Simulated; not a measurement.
The unnamed-code input:

```yaml
crystal:
  lattice:
    - [0.0, 3.3, 3.3]
    - [3.3, 0.0, 3.3]
    - [3.3, 3.3, 0.0]
  atoms:
    - { symbol: Se, position: [0.75, 0.75, 0.75] }
    - { symbol: Ca, position: [0.0, 0.0, 0.0] }
kpoints:
  mp_grid: { grid: [5, 5, 5] }
  band_path:
    path:
      - [0.0, 0.0, 0.0]
      - [0.5, 0.0, 0.5]
      - [0.5, 0.25, 0.75]
      - [0.375, 0.375, 0.75]
      - [0.0, 0.0, 0.0]
      - [0.5, 0.5, 0.5]
      - [0.625, 0.25, 0.625]
      - [0.5, 0.25, 0.75]
    npoints: 6
scf:
  occupations: { method: gaussian, width: 0.1 }
hamiltonian:
  xc: pbesol
  dispersion: d3bj
  pseudopotentials: { kind: all_electron, lapw: { basis_error: 0.001 } }
magnetization:
  noncollinear: true
  spin_orbit: true
output:
  forces: true
  stress: true
  eigenvalues: true
```

System: zincblende CaSe, space group F-43m, 2 atoms in the primitive cell, the cell as VASP's run set it.

unnamed code; PBEsol with D3(BJ) dispersion, all-electron LAPW, relativistic spinors, spin-orbit coupling, no magnetisation, 5×5×5 k mesh.

What does the calculation give for the electronic structure? The path is Γ–X–W–K–Γ–L–U–W.

A semiconductor. The gap along this path is 2.91 eV and indirect, from the valence-band top at L to the conduction-band bottom at Γ; the smallest direct gap is 2.99 eV, at Γ. At X the top valence band lies only 0.04 eV lower. The top valence band spans 0.2 eV and the lowest conduction band 2.0 eV; the flat valence band points to heavy, poorly mobile holes. The direct gaps are 3.39 eV at X, 2.99 eV at Γ and 3.74 eV at U.

LDA, GGA and most meta-GGA functionals understate gaps. The cell comes from a database of computed structures, and whether it is the stable form of this composition wasn't checked.

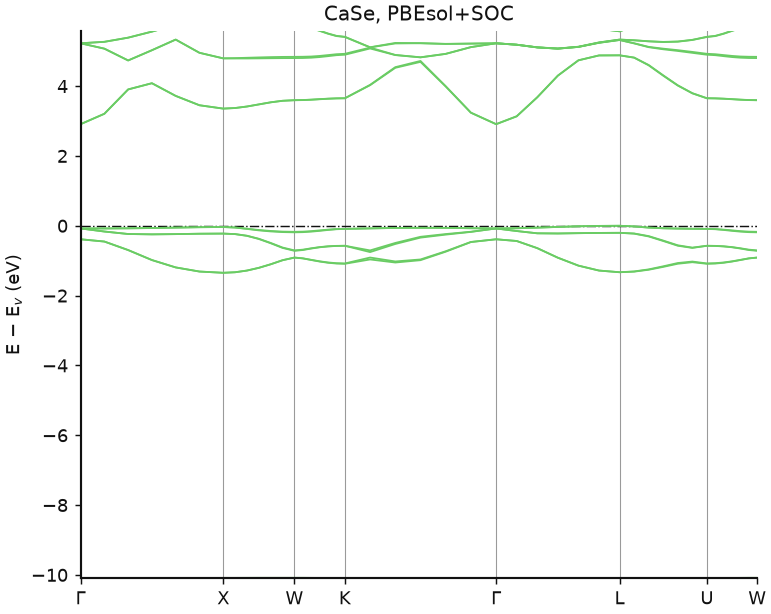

Band structure. Energies are counted from the top of the valence band. The path runs straight from each named point to the next. The path has few k points, so lines between them are rough.

Timing: the PBEsol+D3(BJ) band structure with spin-orbit coupling behind this (2 atoms in its input) took 41 s of wall time on one thread of Intel Xeon at 2.7 GHz, with a peak memory of 0.39 GiB. The command was `dft run input.yaml --threads 1 --pin off --max-ram 3072MiB --backend cpu --events-out ev --progress --plain --runs-dir out`. The host was shared with other jobs. The unnamed code was a development build.
